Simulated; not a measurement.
# MgS (Fm-3m): how far a G0W0 gap depends on its settings

How well converged is a G0W0 gap of the published phase of MgS (Fm-3m)?

Code: the unnamed code. G0W0, plane waves. Spin-unpolarised throughout; all numbers are computed.

1 further run of the same task is left out (it didn't finish).

**1. The cell**

The cell was relaxed beforehand with r2SCAN.

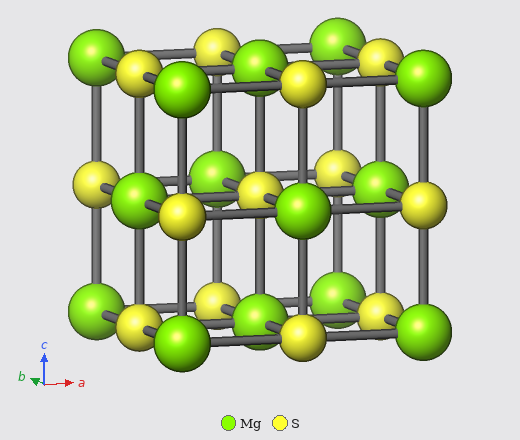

View slightly off an axis; magnesium green, sulfur yellow. The conventional cell is drawn.

As a file:

Space group Fm-3m (No. 225). a = 5.203 Å, b = 5.203 Å, c = 5.203 Å, α = 90.00°, β = 90.00°, γ = 90.00°
| atom | site | symmetry | x | y | z |
| --- | --- | --- | --- | --- | --- |
| Mg | 4a | m-3m | 0.0000 | 0.0000 | 0.0000 |
| S | 4b | m-3m | 0.5000 | 0.0000 | 0.0000 |

**2. From PBE, 60 empty bands, 80 eV**

Contents of input.yaml:

```yaml
crystal:
  lattice:
    - [0.0, 2.6015177399, 2.6015177399]
    - [2.6015177399, 0.0, 2.6015177399]
    - [2.6015177399, 2.6015177399, 0.0]
  atoms:
    - { symbol: Mg, position: [0.0, 0.0, 0.0] }
    - { symbol: S, position: [0.5, 0.5, 0.5] }
kpoints:
  mp_grid: { grid: [4, 4, 4] }
hamiltonian:
  xc: pbe
scf:
  occupations: { method: fixed }
gw:
  n_empty_bands: 60
  ecut_chi: 80
  qp_bands: [v1, c1]
  qp_kpoints: band_edges
  screening: { model: godby_needs }
```

Run with:

```bash
$ dft run input.yaml --threads 4 --pin off --max-ram 3686MiB --backend cpu --events-out ev --progress --plain --runs-dir out
```

Log, cut to the lines that bear on the results:

```text
Warning: RAYON_NUM_THREADS=4 ignored (pool sized by the plan → 4); use --threads N
[...]
Pseudopotentials: kind: paw
Pseudopotential: Mg, paw, valence charge 10, recommended cutoff 420 eV (normal), Mg.paw
Pseudopotential: S, paw, valence charge 6, recommended cutoff 420 eV (normal), S.paw
Functional definition: PBE
[...]
Crystal: 2 atoms, lattice volume = 35.214 Å³
Basis set: ecut = 420 eV, 701 PW (Γ)
Bands: 12, of which v1, the nominal top of the filled ones, is band 8 counted from 1 (7 counted from 0)
Symmetry: 48 space group operations
Space group: Fm-3m (ITA 225), of the structure as read, at distance tolerance 3.3e-5 Å
k-points: 8 of 64
[...]
SCF iter   1: F=—  HF=-2828.699810 eV  |F-HF|=—  |Δ(HF+E_count)|=         —  Δρ=1.25e-3  dr2=9.26e-4  ethr=1.77e-3  ⟨swp⟩=5.2  Hψ=520  notcnv=0  defer=6
[...]
SCF iter   7: F=-2828.699262 eV  HF=-2828.699262 eV  |F-HF|=5.25e-9  |Δ(HF+E_count)|=   4.93e-8  Δρ=3.56e-6  dr2=7.43e-9  ethr=6.25e-10  ⟨swp⟩=4.4  Hψ=359  notcnv=0
[...]
NSCF: frozen V_eff on 8 k-points
G₀W₀ screening: q 1/8
G₀W₀ screening: q 2/8 (q-point 5)
G₀W₀ screening: q 3/8 (q-point 6)
G₀W₀ screening: q 4/8 (q-point 2)
G₀W₀ screening: q 5/8 (q-point 4)
G₀W₀ screening: q 6/8 (q-point 8)
G₀W₀ screening: q 7/8 (q-point 3)
G₀W₀ screening: q 8/8 (q-point 7)
G₀W₀ self-energy: k 1/5
G₀W₀ self-energy: k 2/5
G₀W₀ self-energy: k 3/5
G₀W₀ self-energy: k 4/5
G₀W₀ self-energy: k 5/5
NSCF: frozen V_eff on 1 k-points
SCF converged after 7 iterations
[...]
  gw.qp_kpoints: band_edges: 5 of 8 stored k-points solved, in 1 pass; an edge of the gap read off the rows below is read off those points alone
    valence top: of the k-points left out ik 5 came nearest to being solved in a further pass, in band 8 (counted from 1, as in the quasiparticle table): it holds the edge there only if its correction is more favourable than any solved in that band by at least 0.631 eV; those differ by 0.218 eV
    conduction bottom: of the k-points left out ik 3 came nearest to being solved in a further pass, in band 9 (counted from 1, as in the quasiparticle table): it holds the edge there only if its correction is more favourable than any solved in that band by at least 2.154 eV; those differ [...]
    ik  band        ε_KS         Σx   Σc(E_QP)       V_xc       Z   E_QP_lin       E_QP  E_QP is
     0     8      6.4191   -18.5075     2.3299   -15.5068  0.7874     5.7452     5.7483  root
     0     9     10.1314    -8.3353    -4.0867   -13.0298  0.8116    10.7418    10.7393  root
     1     8      6.0967   -18.2299     2.3895   -15.1287  0.7868     5.3816     5.3850  root
     1     9     11.3687    -6.7611    -4.1439   -11.4550  0.8124    11.9205    11.9188  root
     2     8      5.8276   -18.0841     2.4657   -14.8710  0.7859     5.0763     5.0801  root
     2     9     10.9517    -6.0702    -4.0110   -10.5527  0.8161    11.4247    11.4232  root
     4     8      5.2140   -17.8080     2.5875   -14.3938  0.7846     4.3825     4.3873  root
     4     9     10.8094    -6.1831    -4.0395   -10.7863  0.8152    11.3752    11.3731  root
     6     8      4.7356   -17.7433     2.7253   -14.1289  0.7823     3.8412     3.8466  root
     6     9      9.1851    -6.7504    -3.7889   -11.0826  0.8178     9.7301     9.7284  root
```

Run time: 2.2 s. Hardware: 4 threads of Arm Neoverse N1, shared host; peak memory 0.28 GiB.

With 60 empty bands and 80 eV for the screening, the 4×4×4 mesh shows 2.77 eV for PBE and 3.98 eV for the quasiparticles (+1.21 eV). The renormalisation factors Z of the two edge bands lie between 0.78 and 0.82.

**3. From HSE06, 60 empty bands, 80 eV**

Edit input.yaml of step 2 so:

```diff
@@ -11,3 +11,3 @@
 hamiltonian:
-  xc: pbe
+  xc: hse06
 scf:
@@ -19,2 +19,2 @@
   qp_kpoints: band_edges
-  screening: { model: godby_needs }
+  screening: { model: contour_deformation }
```

Run with:

```bash
$ dft run input.yaml --threads 4 --pin off --max-ram 3686MiB --backend cpu --events-out ev --progress --plain --runs-dir out
```

Log:

```text
Warning: RAYON_NUM_THREADS=4 ignored (pool sized by the plan → 4); use --threads N
Engine: dft, aarch64-unknown-linux-gnu
[... 3 set-up lines as earlier in the session ...]
Functional definition: HSE06
  parameter a = 0.25
  parameter omega = 0.11/bohr
  exchange = pbe_x - a*pbe_x_sr(omega) + a*exact_x_sr(omega)
  correlation = pbe_c
davidson cushion auto → on  (no smearing: the cushion is to keep the highest requested band from converging to the state above it; pin scf.eigensolver.cushion to override)
Crystal: 2 atoms, lattice volume = 35.214 Å³
Basis set: ecut = 420 eV, 701 PW (Γ)
Bands: 12, of which v1, the nominal top of the filled ones, is band 8 counted from 1 (7 counted from 0)
[... 2 set-up lines as earlier in the session ...]
k-points: 8 of 64
Non-local potential: Mg, projectors of the file, l = 0: 3, l = 1: 2, l = 2: 1
Non-local potential: S, projectors of the file, l = 0: 2, l = 1: 2, l = 2: 2
PAW form: soft (Blöchl's): semilocal exchange-correlation on the pseudo side does not see the compensation charge
PAW frozen core: Mg, regenerated for the run's functional, and the local potential with it (the file was generated under x = pbe(κ = 0.804, μ = 0.2195149727645171), c = pbe(β = 0.06672455060314922))
PAW frozen core: S, regenerated for the run's functional, and the local potential with it (the file was generated under x = pbe(κ = 0.804, μ = 0.2195149727645171), c = pbe(β = 0.06672455060314922))
PAW one-centre angular grid: Mg, 110 points (default); XC on 96 Gauss nodes
PAW one-centre angular grid: S, 110 points (default); XC on 64 Gauss nodes
Initial density: superposition of atomic densities (neutral atoms: chi_scale 0, normalization atom), corrected by the library's trained network
Initial wavefunctions: pseudopotential atomic-orbital guess
Functional: x = pbe(κ = 0.804, μ = 0.2195149727645171), c = pbe(β = 0.06672455060314922), warm-up for x = pbe(κ = 0.804, μ = 0.2195149727645171) + 0.25 (exact − pbe) at short range (hse, ω = 0.20786987370883472 Å⁻¹), c = pbe(β = 0.06672455060314922); HSE06 as pw.x's `hse` composes it (authors' and Libxc's form: `xc: wpbeh`)
SCF iter   1: F=—  HF=-2828.696163 eV  |F-HF|=—  |Δ(HF+E_count)|=         —  Δρ=4.92e-4  dr2=1.26e-4  ethr=1.77e-3  ⟨swp⟩=2.0  Hψ=729  notcnv=0
preconditioner: auto → none  [insulator: Δε(μ)=2.770 eV  Ē_g=11.727 eV  n_scr=8 (ndim 8)  ℏωp=17.7 eV  f_vac=0.000]
iter 2 solved again at ethr=5.29e-8 eV; its pass at ethr=7.86e-7 eV (dr2=8.47e-6 eV) is discarded
SCF iter   2: F=-2828.695997 eV  HF=-2828.695967 eV  |F-HF|=3.07e-5  |Δ(HF+E_count)|=   1.96e-4  Δρ=2.11e-4  dr2=8.46e-6  ethr=5.29e-8  ⟨swp⟩=2.2  Hψ=531  notcnv=0  defer=1
SCF 1 stopped early in 2 iterations: F = -2828.695997 eV  dr2 = 8.46e-6
Initial density: handed on by an earlier stage of this run
Initial wavefunctions: those handed on with the density
Functional: x = pbe(κ = 0.804, μ = 0.2195149727645171) + 0.25 (exact − pbe) at short range (hse, ω = 0.20786987370883472 Å⁻¹), c = pbe(β = 0.06672455060314922); HSE06 as pw.x's `hse` composes it (authors' and Libxc's form: `xc: wpbeh`)
Exchange kernel: α = 0.2500, screened, ω = 0.2079 Å⁻¹, Wigner–Seitz truncation, v(0) = 1012.2733 eV·Å³, q-mesh 4×4×4, nearest image of the exchange supercell L = 14.72 Å, pair-density grid 15×15×15, without the augmentation charges, whose exchange is taken in its separable form by FFT convolution over the k-point mesh (sized by the pseudopotential files, 24×24×24 at the most), smooth part of the exact exchange by density-matrix convolution
Frozen-core exchange: fock
SCF iter   1: F=—  HF=-2829.728376 eV  |F-HF|=—  |Δ(HF+E_count)|=         —  Δρ=4.15e-3  dr2=2.97e-3  ethr=5.29e-7  ⟨swp⟩=7.0  Hψ=505  notcnv=0
preconditioner: auto → none  [insulator: Δε(μ)=3.770 eV  Ē_g=13.352 eV  n_scr=8 (ndim 8)  ℏωp=17.7 eV  f_vac=0.000]
SCF iter   2: F=—  HF=-2829.726739 eV  |F-HF|=—  |Δ(HF+E_count)|=   1.64e-3  Δρ=1.58e-3  dr2=7.63e-4  ethr=5.29e-7  ⟨swp⟩=3.1  Hψ=321  notcnv=0
SCF iter   3: F=—  HF=-2829.726565 eV  |F-HF|=—  |Δ(HF+E_count)|=   1.74e-4  Δρ=2.00e-4  dr2=1.95e-4  ethr=5.29e-7  ⟨swp⟩=3.0  Hψ=320  notcnv=0
SCF iter   4: F=—  HF=-2829.728559 eV  |F-HF|=—  |Δ(HF+E_count)|=   1.99e-3  Δρ=3.34e-4  dr2=2.75e-5  ethr=5.38e-8  ⟨swp⟩=4.0  Hψ=406  notcnv=0
SCF iter   5: F=-2829.728547 eV  HF=-2829.728547 eV  |F-HF|=1.77e-7  |Δ(HF+E_count)|=   1.18e-5  Δρ=4.12e-5  dr2=2.05e-6  ethr=5.38e-8  ⟨swp⟩=3.0  Hψ=310  notcnv=0
SCF 2 stopped early in 5 iterations: F = -2829.728547 eV  dr2 = 2.05e-6
hybrid outer 1: dexx = +2.159e-3 eV, tail = 2.51e-5 eV
Exchange kernel: α = 0.2500, screened, ω = 0.2079 Å⁻¹, Wigner–Seitz truncation, v(0) = 1012.2733 eV·Å³, q-mesh 4×4×4, nearest image of the exchange supercell L = 14.72 Å, pair-density grid 15×15×15, without the augmentation charges, whose exchange is taken in its separable form by FFT convolution over the k-point mesh (sized by the pseudopotential files, 24×24×24 at the most), smooth part of the exact exchange by density-matrix convolution
Frozen-core exchange: fock
SCF iter   1: F=—  HF=-2829.728514 eV  |F-HF|=—  |Δ(HF+E_count)|=         —  Δρ=3.14e-5  dr2=8.19e-7  ethr=7.83e-7  ⟨swp⟩=2.0  Hψ=224  notcnv=0
preconditioner: auto → none  [insulator: Δε(μ)=3.801 eV  Ē_g=13.363 eV  n_scr=8 (ndim 8)  ℏωp=17.7 eV  f_vac=0.000]
iter 2 solved again at ethr=4.03e-11 eV; its pass at ethr=4.05e-9 eV (dr2=6.45e-9 eV) is discarded
SCF iter   2: F=-2829.728514 eV  HF=-2829.728514 eV  |F-HF|=3.51e-9  |Δ(HF+E_count)|=   1.57e-7  Δρ=5.87e-6  dr2=3.29e-8  ethr=4.03e-11  ⟨swp⟩=3.1  Hψ=573  notcnv=0
SCF 3 converged in 2 iterations: F = -2829.728514 eV  dr2 = 3.29e-8
hybrid outer 2: dexx = +2.101e-7 eV, tail = 7.66e-8 eV, Δε = 1.79e-3 eV (about 1.93e-4 eV left of the loop's levels)
NSCF: frozen V_eff on 8 k-points
Exchange-term sweep: 0 of 8 (spin, k) points
Exchange-term sweep: 1 of 8 (spin, k) points
Exchange-term sweep: 2 of 8 (spin, k) points
Exchange-term sweep: 3 of 8 (spin, k) points
Exchange-term sweep: 4 of 8 (spin, k) points
Exchange-term sweep: 5 of 8 (spin, k) points
Exchange-term sweep: 6 of 8 (spin, k) points
Exchange-term sweep: 7 of 8 (spin, k) points
Exchange-term sweep: 8 of 8 (spin, k) points
G₀W₀ screening: q 1/8
G₀W₀ screening: q 2/8 (q-point 5)
G₀W₀ screening: q 3/8 (q-point 6)
G₀W₀ screening: q 4/8 (q-point 2)
G₀W₀ screening: q 5/8 (q-point 4)
G₀W₀ screening: q 6/8 (q-point 8)
G₀W₀ screening: q 7/8 (q-point 3)
G₀W₀ screening: q 8/8 (q-point 7)
G₀W₀ self-energy: k 1/5
G₀W₀ self-energy: k 2/5
G₀W₀ self-energy: k 3/5
G₀W₀ self-energy: k 4/5
G₀W₀ self-energy: k 5/5
NSCF: frozen V_eff on 1 k-points
hybrid SCF converged: 2 outer / 7 inner (+2 warm-up), last move |dexx| = 2.10e-7 eV, tail = 7.66e-8 eV
Stability not checked: this state was not tested for a lower state beside it, because the functional holds exact exchange (a hybrid, or Hartree-Fock), whose exchange loop this test does not read (fock_operator; see scf.lower_state_search)
Free energy (F): -2829.728514 eV
Frozen-core exchange: fock
Harris-Foulkes:  -2829.728514 eV  (|F-HF|=3.51e-9)
Internal energy: -2829.728514 eV  (E = F + TS)
E sigma→0 (E₀):  -2829.728514 eV
Fermi energy:    5.744319 eV
--- Per-component energies (eV) ---
  E_band       = -374.005976
  E_kinetic    = 185.404184
  E_local      = -1665.771468  (includes V_loc(G=0)·N_el)
  E_nonlocal   = 122.605248
  E_hartree    = 593.431866
  E_xc         = -103.132732
  E_vxc        = -102.405547  (∫ρ·V_xc dr)
  E_exx        = -63.002160  (= α·E_x^exact, valence–valence)
  E_paw        = -855.342138  (= ΣΔE_a)
  E_vpaw       = 25.299127  (= ΣTr[D̂ρ^β])
  E_aug_tail   = -0.000002  (compensation charges beyond the density's cutoff)
  E_ewald      = -1043.793083
  E_core_change = -0.128230  (= ΣΔE_core)
  E_smearing   = -0.000000  (= −TS)
  E_closure    = -0.000000  (closes the sum)
  Σ components = -2829.728514   (vs F -2829.728514, Δ=-4.55e-13)
--- Band table (eV; the first three rows and the last of 8) ---
  k-point 0: bands = ["-73.9276", "-38.8243", "-38.8243", "-38.8243", "-8.2070", "5.7443", "5.7443", "5.7443", "10.5841", "14.8291"]
  k-point 1: bands = ["-73.9274", "-38.8280", "-38.8247", "-38.8247", "-7.5891", "2.7297", "5.3941", "5.3941", "11.7939", "14.7507"]
  k-point 2: bands = ["-73.9272", "-38.8317", "-38.8251", "-38.8251", "-6.7643", "0.4825", "5.0970", "5.0970", "11.3136", "13.8088"]
  k-point 7: bands = ["-73.9270", "-38.8292", "-38.8292", "-38.8270", "-6.3092", "2.2311", "2.2311", "3.2375", "12.1373", "14.8670"]
  guard bands above this table: 2 of the run's 12 bands. The solve was not asked for them (output.publish_guard_bands: true or output.eigenvalues: true publishes all)
--- G₀W₀: contour deformation, 6 samples at zero and on the imaginary axis and 1 off it, 64 q-points, 60 empty bands' worth ---
  eigenvalues of the whole cell's RPA ε∞ on this k-mesh (on a slab, of 1 + 4πα/V) = 4.8864, 4.8864, 4.8864; static W/v taken at q = 0 is 0.204651
  gw.qp_kpoints: band_edges: 5 of 8 stored k-points solved, in 1 pass; an edge of the gap read off the rows below is read off those points alone
    valence top: of the k-points left out ik 5 came nearest to being solved in a further pass, in band 8 (counted from 1, as in the quasiparticle table): it holds the edge there only if its correction is more favourable than any solved in that band by at least 0.684 eV; those differ by 0.092 eV
    conduction bottom: of the k-points left out ik 3 came nearest to being solved in a further pass, in band 9 (counted from 1, as in the quasiparticle table): it holds the edge there only if its correction is more favourable than any solved in that band by at least 2.265 eV; those differ by 0.082 eV
    ik  band        ε_KS         Σx   Σc(E_QP)       V_xc       Z   E_QP_lin       E_QP  E_QP is
     0     8      5.7443   -18.4965     2.1138   -16.1228  0.8017     5.4839     5.4844  root
     0     9     10.5841    -8.1000    -3.9208   -12.4445  0.8252    11.0092    11.0079  root
     1     8      5.3941   -18.2293     2.1667   -15.7819  0.8005     5.1128     5.1135  root
     1     9     11.7939    -6.5252    -3.9463   -10.8445  0.8253    12.1680    12.1669  root
     2     8      5.0970   -18.0808     2.2327   -15.5508  0.7990     4.7989     4.7997  root
     2     9     11.3136    -5.9304    -3.8191   -10.0913  0.8291    11.6563    11.6554  root
     4     8      4.4309   -17.8169     2.3426   -15.1446  0.7960     4.1002     4.1011  root
     4     9     11.2174    -5.9673    -3.8377   -10.2034  0.8279    11.6168    11.6156  root
     6     8      3.9030   -17.7451     2.4644   -14.9288  0.7928     3.5500     3.5512  root
     6     9      9.5449    -6.5431    -3.6275   -10.5937  0.8313     9.9691     9.9679  root
```

It took 12 s on 4 threads of Arm Neoverse N1, shared host; peak memory 0.47 GiB.

On its 4×4×4 mesh the gap goes from 3.80 eV (HSE06) to 4.48 eV, a shift of +0.68 eV, with 60 empty bands and a screening cutoff of 80 eV. The renormalisation factors Z of the two edge bands lie between 0.79 and 0.83.

[end of part 1 of 2]
